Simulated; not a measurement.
# Phonon dispersion of GaN

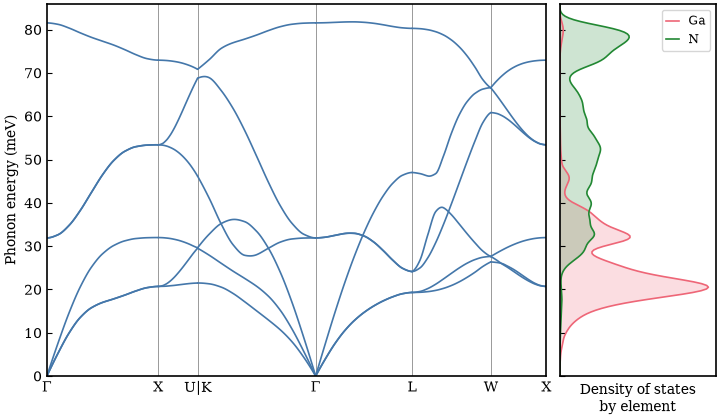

GaN in the cubic space group Fm3̄m, a = 4.181 Å. Frequencies computed with LDA by density-functional perturbation theory on 4 × 4 × 4 wavevectors (a plane-wave cutoff of 420 eV and 12 × 12 × 12 k-points), at the computed lattice constants. The density of states beside it is slightly smoothed.

The highest frequency on these lines is 81.8 meV, between Γ and L, about 40 % of the way from Γ. In the lowest 30 % of the frequency range Ga has 98 % of the density of states, in the highest quarter N has 97 %. The density of states peaks near 20.5 meV; half of all modes lie below 34.6 meV. With these modes the heat capacity at 300 K is 80 % of the Dulong–Petit value. The zero-point energy comes to 61 meV per atom. Close to Γ the long-range electric field of the longitudinal optical vibrations matters: towards X the highest mode starts at 81.5 meV, while without that field no zone-centre mode would lie above 31.9 meV.

GaN normally takes another structure (P6₃mc).

Run time: 91 s on 4 threads of Arm Neoverse V1, shared host (DFPT phonons, LDA, GaN, 2 atoms, k-mesh 12×12×12, cutoff 420 eV, q-mesh 4×4×4).
